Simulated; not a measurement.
**H7O3ScSi2: one molecule under many settings**

Aim: run H7O3ScSi2 under a spread of inputs, and see what each costs and gives.

Computed with an electronic-structure code, Gaussian basis. Level: the settings change from run to run.

**1. The geometry**

The geometry comes from an earlier relaxation with PBE0-D4 in a triple-zeta def2 set; it is a stationary point, not always the lowest conformer.

SMILES `[OH][Sc]([O][SiH3])[O][SiH3]`, 13 atoms, charge 0, spin multiplicity 1.

Atoms are counted from 1 here; the program's logs count them from 0.

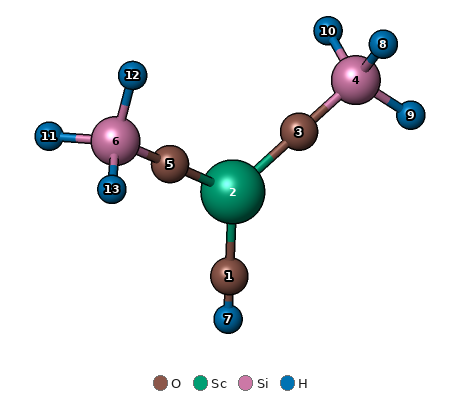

The structure; oxygen brown, scandium teal, silicon pink, hydrogen blue; atoms are numbered from 1 in the order of the file.

Coordinates:

| atom | x (Å) | y (Å) | z (Å) |
| --- | --- | --- | --- |
| O1 | -0.2391 | 2.5809 | -1.2340 |
| Sc2 | -0.0882 | 0.9120 | -0.4306 |
| O3 | -1.5056 | -0.3418 | -0.5264 |
| Si4 | -2.7230 | -1.4174 | -0.6199 |
| O5 | 1.4897 | 0.4251 | 0.4988 |
| Si6 | 2.8543 | 0.0231 | 1.2887 |
| H7 | -0.3308 | 3.4316 | -1.6520 |
| H8 | -2.9397 | -2.0802 | 0.6962 |
| H9 | -3.9917 | -0.7473 | -1.0201 |
| H10 | -2.4107 | -2.4683 | -1.6283 |
| H11 | 3.9899 | -0.1071 | 0.3335 |
| H12 | 2.6914 | -1.2754 | 1.9996 |
| H13 | 3.2035 | 1.0650 | 2.2945 |

**2. B97/def2-mTZVPP**

Contents of in.yaml:

```yaml
crystal:
  periodic: [false, false, false]
  atoms:
    - {symbol: O, position_ang: [-0.239131, 2.580864, -1.233992]}
    - {symbol: Sc, position_ang: [-0.088238, 0.911954, -0.430611]}
    - {symbol: O, position_ang: [-1.505568, -0.341829, -0.526361]}
    - {symbol: Si, position_ang: [-2.723005, -1.417433, -0.619890]}
    - {symbol: O, position_ang: [1.489687, 0.425092, 0.498799]}
    - {symbol: Si, position_ang: [2.854304, 0.023132, 1.288706]}
    - {symbol: H, position_ang: [-0.330786, 3.431564, -1.651963]}
    - {symbol: H, position_ang: [-2.939664, -2.080157, 0.696156]}
    - {symbol: H, position_ang: [-3.991700, -0.747334, -1.020071]}
    - {symbol: H, position_ang: [-2.410691, -2.468269, -1.628319]}
    - {symbol: H, position_ang: [3.989883, -0.107146, 0.333486]}
    - {symbol: H, position_ang: [2.691426, -1.275403, 1.999564]}
    - {symbol: H, position_ang: [3.203462, 1.064964, 2.294497]}
basis:
  gaussian: {orbitals: def2-mTZVPP}
hamiltonian: {xc: {name: B97}}
output: {forces: true}
```

Run with:

```sh
$ dft run in.yaml --threads 4 --pin off --events-out ev --progress --plain --max-ram 11315MiB
```

The log of the run (excerpt; [...] marks lines left out):

```text
Functional definition: B97
  name "B97"
  cite "Becke, J. Chem. Phys. 107, 8554 (1997) doi:10.1063/1.475007"
[...]
      + integral(e_c_pw_opposite_spin*poly(b97_u_opposite, cos0, cos1, cos2))
1933 factors; integrals over basis functions are off by at most 1.2e-3 eV
[...]
mean field -42713.64595739 eV, -1569.6975365851 hartree, gradient 5.1e-5 eV, S^2 0.000000; 0 other end points of the search recorded, 0 dependent functions left out
[...]
reference -42713.64599651 eV, -1569.6975380225 hartree; 40, 40 occupied and 154, 154 virtual orbitals, 1933 factors
Total energy: -42713.64599651 eV, -1569.6975380225 hartree
Atom 0 at    -0.239131     2.580864    -1.233992 Å, force    -0.020338     0.283700    -0.133696 eV/Å
Atom 1 at    -0.088238     0.911954    -0.430611 Å, force     0.001862    -0.047427     0.022962 eV/Å
Atom 2 at    -1.505568    -0.341829    -0.526361 Å, force     0.012765     0.014321     0.001618 eV/Å
Atom 3 at    -2.723005    -1.417433    -0.619890 Å, force    -0.314995    -0.280061    -0.026090 eV/Å
Atom 4 at     1.489687     0.425092     0.498799 Å, force    -0.014563     0.005312    -0.007883 eV/Å
Atom 5 at     2.854304     0.023132     1.288706 Å, force     0.355101    -0.106453     0.205518 eV/Å
Atom 6 at    -0.330786     3.431564    -1.651963 Å, force    -0.014091     0.113070    -0.056513 eV/Å
Atom 7 at    -2.939664    -2.080157     0.696156 Å, force    -0.002988     0.010955    -0.024036 eV/Å
Atom 8 at    -3.991700    -0.747334    -1.020071 Å, force     0.018411    -0.017390     0.008334 eV/Å
Atom 9 at    -2.410691    -2.468269    -1.628319 Å, force    -0.010254     0.017269     0.016553 eV/Å
Atom 10 at     3.989883    -0.107146     0.333486 Å, force    -0.016963     0.003561     0.019726 eV/Å
Atom 11 at     2.691426    -1.275403     1.999564 Å, force     0.008173     0.023448    -0.009158 eV/Å
Atom 12 at     3.203462     1.064964     2.294497 Å, force    -0.002120    -0.020306    -0.017335 eV/Å
Dipole moment:    -0.037778     0.334259    -0.161082 e Å
```

Run time: 8.5 s. Hardware: 4 threads of Arm Neoverse V2, shared host; peak memory 0.72 GiB.

Largest force 0.424 eV/Å, dipole 1.79 D.

**3. r2SCAN0/aug-pcseg-2**

Options: relativity set to scalar, the search for lower states set to light.

in.yaml: that of step 2 with these lines changed.

```diff
@@ -17,4 +17,5 @@
 basis:
-  gaussian: {orbitals: def2-mTZVPP}
-hamiltonian: {xc: {name: B97}}
+  gaussian: {orbitals: aug-pcseg-2}
+hamiltonian: {xc: {name: r2SCAN0}, pseudopotentials: {relativity: scalar}}
+scf: {lower_state_search: light}
 output: {forces: true}
```

Launched as before.

The log of the run (excerpt; [...] marks lines left out):

```text
Functional definition: r2SCAN0
  name "r2SCAN0"
  cite "Bursch, Neugebauer, Ehlert & Grimme, J. Chem. Phys. 156, 134105 (2022) doi:10.1063/5.0086040"
  cite "Furness, Kaplan, Ning, Perdew & Sun, J. Phys. Chem. Lett. 11, 8208 (2020) doi:10.1021/acs.jpclett.0c02405"
  cite "Furness, Kaplan, Ning, Perdew & Sun, J. Phys. Chem. Lett. 11, 9248 (2020) doi:10.1021/acs.jpclett.0c03077"
  parent r2scan
[...]
2298 factors; their error is unknown
[...]
mean field -42832.19204840 eV, -1574.0540250762 hartree, gradient 2.3e-5 eV, S^2 0.000000; 0 other end points of the search recorded, 0 dependent functions left out
[...]
reference -42832.19207395 eV, -1574.0540260150 hartree; 40, 40 occupied and 440, 440 virtual orbitals, 2298 factors
Total energy: -42832.19207395 eV, -1574.0540260150 hartree
Relativity: scalar
[...]
Atom 3 at    -2.723005    -1.417433    -0.619890 Å, force     0.161271     0.134458     0.010664 eV/Å
Atom 4 at     1.489687     0.425092     0.498799 Å, force     0.298237    -0.084170     0.172184 eV/Å
Atom 5 at     2.854304     0.023132     1.288706 Å, force    -0.174377     0.050364    -0.102895 eV/Å
Atom 6 at    -0.330786     3.431564    -1.651963 Å, force     0.037039    -0.328233     0.162501 eV/Å
Atom 7 at    -2.939664    -2.080157     0.696156 Å, force     0.021976     0.077723    -0.150540 eV/Å
Atom 8 at    -3.991700    -0.747334    -1.020071 Å, force     0.146414    -0.076758     0.047142 eV/Å
Atom 9 at    -2.410691    -2.468269    -1.628319 Å, force    -0.038421     0.120299     0.114152 eV/Å
Atom 10 at     3.989883    -0.107146     0.333486 Å, force    -0.129292     0.017276     0.110359 eV/Å
Atom 11 at     2.691426    -1.275403     1.999564 Å, force     0.017418     0.150199    -0.081305 eV/Å
Atom 12 at     3.203462     1.064964     2.294497 Å, force    -0.039435    -0.119451    -0.116677 eV/Å
Dipole moment:    -0.038948     0.344627    -0.165805 e Å
```

Wall time 35 s (4 threads of Arm Neoverse V2, shared host); peak memory 3.3 GiB.

Largest force 0.368 eV/Å, dipole 1.85 D.

**4. B2PLYP/def2-mTZVPP**

Options: multiplicity 3, a point charge of -1.00 e beside it, high accuracy.

in.yaml: that of step 3 with these lines changed.

```diff
@@ -17,5 +17,6 @@
 basis:
-  gaussian: {orbitals: aug-pcseg-2}
-hamiltonian: {xc: {name: r2SCAN0}, pseudopotentials: {relativity: scalar}}
-scf: {lower_state_search: light}
+  gaussian: {orbitals: def2-mTZVPP, point_charges: [{charge: -1.00, position_ang: [7.515, 0.720, 0.666]}]}
+magnetization: {spin_polarized: true, initial_magnetization: 2}
+hamiltonian: {xc: {name: B2PLYP}}
+accuracy: high
 output: {forces: true}
```

Same command.

The log of the run (excerpt; [...] marks lines left out):

```text
Functional definition: B2PLYP
  name "B2PLYP"
  cite "Grimme, J. Chem. Phys. 124, 034108 (2006) doi:10.1063/1.2148954"
  cite "Becke, Phys. Rev. A 38, 3098 (1988) doi:10.1103/PhysRevA.38.3098"
  cite "Lee, Yang & Parr, Phys. Rev. B 37, 785 (1988) doi:10.1103/PhysRevB.37.785"
[...]
3989 factors; integrals over basis functions are off by at most 6.2e-8 eV
[...]
mean field -42689.30699895 eV, -1568.8030963599 hartree, gradient 2.8e-8 eV, S^2 2.013986; 6 other end points of the search recorded, 0 dependent functions left out
18 core orbitals not correlated: weight in the atoms' cores, before any rotation towards them, 1.000 or more for the frozen orbitals, at most 0.000 for the correlated occupied ones
reference -42689.30703750 eV, -1568.8030977766 hartree; 23, 21 occupied and 153, 155 virtual orbitals, 3989 factors
second order -35.91648479 eV of doubles, -0.00000000 eV of singles
[...]
Atom 3 at    -2.723005    -1.417433    -0.619890 Å, force     0.162848     0.166221    -0.043762 eV/Å
Atom 4 at     1.489687     0.425092     0.498799 Å, force     2.738479    -1.272297     1.353141 eV/Å
Atom 5 at     2.854304     0.023132     1.288706 Å, force     1.405851     1.072633     1.557115 eV/Å
Atom 6 at    -0.330786     3.431564    -1.651963 Å, force    -0.062445     0.087557    -0.101382 eV/Å
Atom 7 at    -2.939664    -2.080157     0.696156 Å, force    -0.062989    -0.007625    -0.132209 eV/Å
Atom 8 at    -3.991700    -0.747334    -1.020071 Å, force     0.049520    -0.143066     0.042411 eV/Å
Atom 9 at    -2.410691    -2.468269    -1.628319 Å, force    -0.129580     0.029661     0.109274 eV/Å
Atom 10 at     3.989883    -0.107146     0.333486 Å, force    -0.047964    -0.161777    -0.406740 eV/Å
Atom 11 at     2.691426    -1.275403     1.999564 Å, force    -0.318587    -0.213509    -0.376299 eV/Å
Atom 12 at     3.203462     1.064964     2.294497 Å, force    -0.176767    -0.331161    -0.257017 eV/Å
Dipole moment:     1.830466    -0.138871     0.643998 e Å
```

It took 2.5 min on 4 threads of Arm Neoverse V2, shared host; peak memory 1.9 GiB.

Largest force 3.309 eV/Å, dipole 9.34 D, ⟨S²⟩ 2.014.

**5. BLYP/def2-mTZVP**

This run has multiplicity 3, relativity set to none.

in.yaml: that of step 4 with these lines changed.

```diff
@@ -17,6 +17,5 @@
 basis:
-  gaussian: {orbitals: def2-mTZVPP, point_charges: [{charge: -1.00, position_ang: [7.515, 0.720, 0.666]}]}
+  gaussian: {orbitals: def2-mTZVP}
 magnetization: {spin_polarized: true, initial_magnetization: 2}
-hamiltonian: {xc: {name: B2PLYP}}
-accuracy: high
+hamiltonian: {xc: {name: BLYP}, pseudopotentials: {relativity: none}}
 output: {forces: true}
```

Launched as before.

The log of the run (excerpt; [...] marks lines left out):

```text
Functional definition: BLYP
  name "BLYP"
  cite "Becke, Phys. Rev. A 38, 3098 (1988) doi:10.1103/PhysRevA.38.3098"
  cite "Lee, Yang & Parr, Phys. Rev. B 37, 785 (1988) doi:10.1103/PhysRevB.37.785"
[...]
1614 factors; their error is unknown
[...]
mean field -42715.05293790 eV, -1569.7492421649 hartree, gradient 7.4e-6 eV, S^2 2.003168; 10 other end points of the search recorded, 0 dependent functions left out
[...]
reference -42715.05345260 eV, -1569.7492610798 hartree; 41, 39 occupied and 129, 131 virtual orbitals, 1614 factors
Total energy: -42715.05345260 eV, -1569.7492610798 hartree
Atom 0 at    -0.239131     2.580864    -1.233992 Å, force    -0.102410     1.202376    -0.575986 eV/Å
Atom 1 at    -0.088238     0.911954    -0.430611 Å, force     0.012415    -0.217798     0.124019 eV/Å
Atom 2 at    -1.505568    -0.341829    -0.526361 Å, force    -1.109652    -0.739943    -0.036735 eV/Å
Atom 3 at    -2.723005    -1.417433    -0.619890 Å, force    -0.185785    -0.820887    -0.200052 eV/Å
Atom 4 at     1.489687     0.425092     0.498799 Å, force     1.033842    -0.417569     0.723215 eV/Å
Atom 5 at     2.854304     0.023132     1.288706 Å, force     0.837766     0.145918     0.077462 eV/Å
Atom 6 at    -0.330786     3.431564    -1.651963 Å, force    -0.097262     0.968196    -0.473019 eV/Å
Atom 7 at    -2.939664    -2.080157     0.696156 Å, force    -0.089141     0.009992     0.180394 eV/Å
Atom 8 at    -3.991700    -0.747334    -1.020071 Å, force    -0.177145     0.181826    -0.006382 eV/Å
Atom 9 at    -2.410691    -2.468269    -1.628319 Å, force    -0.067673    -0.049300    -0.065220 eV/Å
Atom 10 at     3.989883    -0.107146     0.333486 Å, force     0.076631    -0.092677    -0.027893 eV/Å
Atom 11 at     2.691426    -1.275403     1.999564 Å, force    -0.110661    -0.207356     0.115462 eV/Å
Atom 12 at     3.203462     1.064964     2.294497 Å, force    -0.020924     0.037221     0.164736 eV/Å
Dipole moment:    -0.039489     0.036041     0.010660 e Å
```

Run time: 21 s. Hardware: 4 threads of Arm Neoverse V2, shared host; peak memory 0.59 GiB.

Largest force 1.337 eV/Å, dipole 0.26 D, ⟨S²⟩ 2.003.

**6. PBE0-DH/6-31G***

Options: high accuracy.

in.yaml: that of step 5 with these lines changed.

```diff
@@ -17,5 +17,4 @@
 basis:
-  gaussian: {orbitals: def2-mTZVP}
-magnetization: {spin_polarized: true, initial_magnetization: 2}
-hamiltonian: {xc: {name: BLYP}, pseudopotentials: {relativity: none}}
-output: {forces: true}
+  gaussian: {orbitals: "6-31G*"}
+hamiltonian: {xc: {name: PBE0-DH}}
+accuracy: high
```

Same command.

The log of the run (excerpt; [...] marks lines left out):

```text
Functional definition: PBE0-DH
  name "PBE0-DH"
  cite "Brémond & Adamo, J. Chem. Phys. 135, 024106 (2011) doi:10.1063/1.3604569"
  cite "Perdew, Burke & Ernzerhof, Phys. Rev. Lett. 77, 3865 (1996) doi:10.1103/PhysRevLett.77.3865"
[...]
2920 factors; integrals over basis functions are off by at most 2.2e-8 eV
[...]
mean field -42689.26873815 eV, -1568.8016903013 hartree, gradient 3.6e-8 eV, S^2 0.000000; 0 other end points of the search recorded, 0 dependent functions left out
18 core orbitals not correlated: weight in the atoms' cores, before any rotation towards them, 1.000 or more for the frozen orbitals, at most 0.000 for the correlated occupied ones
reference -42689.26874210 eV, -1568.8016904467 hartree; 22, 22 occupied and 93, 93 virtual orbitals, 2920 factors
second order -32.51624149 eV of doubles, -0.00000000 eV of singles
Total energy: -42693.33327229 eV, -1568.9510591760 hartree
```

It took 9.5 s on 4 threads of Arm Neoverse V2, shared host; peak memory 0.75 GiB.

**7. wPBEh/def2-SVPD**

This run has unrestricted orbitals, the search for lower states set to light.

in.yaml: that of step 6 with these lines changed.

```diff
@@ -17,4 +17,6 @@
 basis:
-  gaussian: {orbitals: "6-31G*"}
-hamiltonian: {xc: {name: PBE0-DH}}
-accuracy: high
+  gaussian: {orbitals: def2-SVPD}
+magnetization: {spin_polarized: true, initial_magnetization: 0}
+hamiltonian: {xc: {name: wPBEh}}
+scf: {lower_state_search: light}
+output: {forces: true}
```

Launched as before.

The log of the run (excerpt; [...] marks lines left out):

```text
Functional definition: wPBEh
  name "wPBEh"
  cite "Heyd, Scuseria & Ernzerhof, J. Chem. Phys. 118, 8207 (2003) doi:10.1063/1.1564060"
  cite "Krukau, Vydrov, Izmaylov & Scuseria, J. Chem. Phys. 125, 224106 (2006) doi:10.1063/1.2404663"
  cite "Heyd & Scuseria, J. Chem. Phys. 120, 7274 (2004) doi:10.1063/1.1668634"
  cite "Ernzerhof & Perdew, J. Chem. Phys. 109, 3313 (1998) doi:10.1063/1.476928"
  cite "Perdew, Burke & Ernzerhof, Phys. Rev. Lett. 77, 3865 (1996) doi:10.1103/PhysRevLett.77.3865"
  parent pbe
[...]
2046 factors; integrals over basis functions are off by at most 1.0e-3 eV
223 factors; integrals over basis functions are off by at most 5.3e-7 eV
[...]
mean field -42689.29200492 eV, -1568.8025453396 hartree, gradient 5.1e-5 eV, S^2 0.000000; 0 other end points of the search recorded, 0 dependent functions left out
[...]
Atom 3 at    -2.723005    -1.417433    -0.619890 Å, force    -0.657020    -0.587148    -0.052655 eV/Å
Atom 4 at     1.489687     0.425092     0.498799 Å, force    -0.742501     0.225628    -0.431886 eV/Å
Atom 5 at     2.854304     0.023132     1.288706 Å, force     0.741988    -0.218658     0.427261 eV/Å
Atom 6 at    -0.330786     3.431564    -1.651963 Å, force    -0.004460     0.055956    -0.025994 eV/Å
Atom 7 at    -2.939664    -2.080157     0.696156 Å, force    -0.015702    -0.051966     0.117660 eV/Å
Atom 8 at    -3.991700    -0.747334    -1.020071 Å, force    -0.106950     0.063993    -0.034332 eV/Å
Atom 9 at    -2.410691    -2.468269    -1.628319 Å, force     0.031353    -0.086987    -0.089107 eV/Å
Atom 10 at     3.989883    -0.107146     0.333486 Å, force     0.093827    -0.007320    -0.086844 eV/Å
Atom 11 at     2.691426    -1.275403     1.999564 Å, force    -0.022224    -0.113234     0.060001 eV/Å
Atom 12 at     3.203462     1.064964     2.294497 Å, force     0.024892     0.093706     0.083438 eV/Å
Dipole moment:    -0.036803     0.327097    -0.158087 e Å
```

Run time: 10 s. Hardware: 4 threads of Arm Neoverse V2, shared host; peak memory 1.1 GiB.

Largest force 0.890 eV/Å, dipole 1.75 D, ⟨S²⟩ 0.000.

**8. B97M-V/aug-cc-pVDZ**

Options: charge -1, multiplicity 2, a grid of angular degree 23.

in.yaml: that of step 7 with these lines changed.

```diff
@@ -17,6 +17,5 @@
 basis:
-  gaussian: {orbitals: def2-SVPD}
-magnetization: {spin_polarized: true, initial_magnetization: 0}
-hamiltonian: {xc: {name: wPBEh}}
-scf: {lower_state_search: light}
-output: {forces: true}
+  gaussian: {orbitals: aug-cc-pVDZ, final_grid: {core_spheres: 8, valence_spheres: 7, degree: 23}}
+total_charge: -1
+magnetization: {spin_polarized: true, initial_magnetization: 1}
+hamiltonian: {xc: {name: B97M-V}}
```

Launched as before.

The log of the run (excerpt; [...] marks lines left out):

```text
Functional definition: B97M-V
  name "B97M-V"
  cite "Mardirossian & Head-Gordon, J. Chem. Phys. 142, 074111 (2015) doi:10.1063/1.4907719"
  cite "Becke, J. Chem. Phys. 107, 8554 (1997) doi:10.1063/1.475007"
  cite "Vydrov & Van Voorhis, J. Chem. Phys. 133, 244103 (2010) doi:10.1063/1.3521275"
  # Of w^i u^j: cxij and so on, Table III.
[...]
  gx(w, u) = cx00 + cx01*u + cx02*u^2 + (cx10 + cx11*u)*w
  gss(w, u) = css00 + css02*u^2 + css10*w + (css32*w^3 + css42*w^4)*u^2
  gos(w, u) = cos00 + cos01*u + cos03*u^3 + cos10*w + cos32*w^3*u^2
[...]
      + integral(e_c_pw_mod_opposite_spin*gos(b97_w_opposite, b97_u_opposite)) + vv10(b, c)
2126 factors; their error is unknown
[...]
mean field -42708.03886479 eV, -1569.4914797324 hartree, gradient 1.0e-5 eV, S^2 0.751935; 8 other end points of the search recorded, 0 dependent functions left out
reference -42708.03906339 eV, -1569.4914870310 hartree; 41, 40 occupied and 204, 205 virtual orbitals, 2126 factors
Total energy: -42708.03906339 eV, -1569.4914870310 hartree
```

Wall time 56 s (4 threads of Arm Neoverse V2, shared host); peak memory 0.86 GiB.

⟨S²⟩ 0.752.

**9. wB97/def2-TZVP**

Set apart from the defaults: multiplicity 3.

in.yaml: that of step 8 with these lines changed.

```diff
@@ -17,5 +17,4 @@
 basis:
-  gaussian: {orbitals: aug-cc-pVDZ, final_grid: {core_spheres: 8, valence_spheres: 7, degree: 23}}
-total_charge: -1
-magnetization: {spin_polarized: true, initial_magnetization: 1}
-hamiltonian: {xc: {name: B97M-V}}
+  gaussian: {orbitals: def2-TZVP}
+magnetization: {spin_polarized: true, initial_magnetization: 2}
+hamiltonian: {xc: {name: wB97}}
```

Launched as before.

The log of the run (excerpt; [...] marks lines left out):

```text
Functional definition: wB97
  name "wB97"
  cite "Chai & Head-Gordon, J. Chem. Phys. 128, 084106 (2008) doi:10.1063/1.2834918"
  cite "Becke, J. Chem. Phys. 107, 8554 (1997) doi:10.1063/1.475007"
[...]
  # The coefficients of nought are those of the uniform gas.
[...]
      + integral(e_c_pw_opposite_spin*poly(b97_u_opposite, 1, cos1, cos2, cos3, cos4))
1713 factors; their error is unknown
631 factors; integrals over basis functions are off by at most 1.9e-5 eV
[...]
mean field -42713.93644668 eV, -1569.7082118695 hartree, gradient 8.6e-6 eV, S^2 2.019057; 6 other end points of the search recorded, 0 dependent functions left out
reference -42713.93643507 eV, -1569.7082114428 hartree; 41, 39 occupied and 213, 215 virtual orbitals, 1713 factors
Total energy: -42713.93643507 eV, -1569.7082114428 hartree
```

It took 78 s on 4 threads of Arm Neoverse V2, shared host; peak memory 1.6 GiB.

⟨S²⟩ 2.019.

**10. The runs in one table**

| level | charge | multiplicity | geometry | functions | energy (eV) | time |
| --- | --- | --- | --- | --- | --- | --- |
| B97/def2-mTZVPP | 0 | 1 | relaxed | 194 | -42713.646 | 8.5 s |
| r2SCAN0/aug-pcseg-2 | 0 | 1 | relaxed | 480 | -42832.192 | 35 s |
| B2PLYP/def2-mTZVPP | 0 | 3 | relaxed, point charge | 194 | -42699.004 | 2.5 min |
| BLYP/def2-mTZVP | 0 | 3 | relaxed | 170 | -42715.053 | 21 s |
| PBE0-DH/6-31G* | 0 | 1 | relaxed | 133 | -42693.333 | 9.5 s |
| wPBEh/def2-SVPD | 0 | 1 | relaxed | 207 | -42689.292 | 10 s |
| B97M-V/aug-cc-pVDZ | -1 | 2 | relaxed | 245 | -42708.039 | 56 s |
| wB97/def2-TZVP | 0 | 3 | relaxed | 254 | -42713.936 | 78 s |

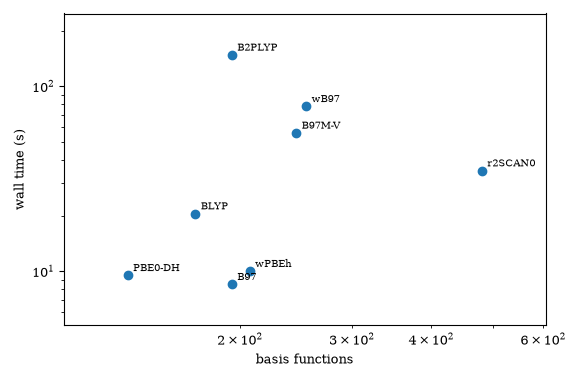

Wall time against the number of basis functions (shared host).

**11. What came out**

| quantity | value |
| --- | --- |
| runs | 8 |
| quickest | B97/def2-mTZVPP, 8.5 s |
| slowest | B2PLYP/def2-mTZVPP, 2.5 min |
| spread of total energies, same state and geometry | 142.9 eV |
| dipole, same state and geometry | 1.75 to 1.85 D |

In words: Run time spans a factor of 17, from B97/def2-mTZVPP to B2PLYP/def2-mTZVPP. The jobs differ in tasks and options as well as level. The totals spread over 143 eV; they can't be compared across methods or bases. Some of these runs are scalar-relativistic and others not, which shifts the totals of all-electron atoms past neon by several eV an atom and more; core potentials, where a basis has them, take the core out of the total altogether. At the PBE0-D4/def2-TZVP geometry and in the same state, the sound runs without point charges leave forces up to 0.89 eV/Å (wPBEh/def2-SVPD). At that geometry and state the dipole changes by 5 % between the lowest and highest value.
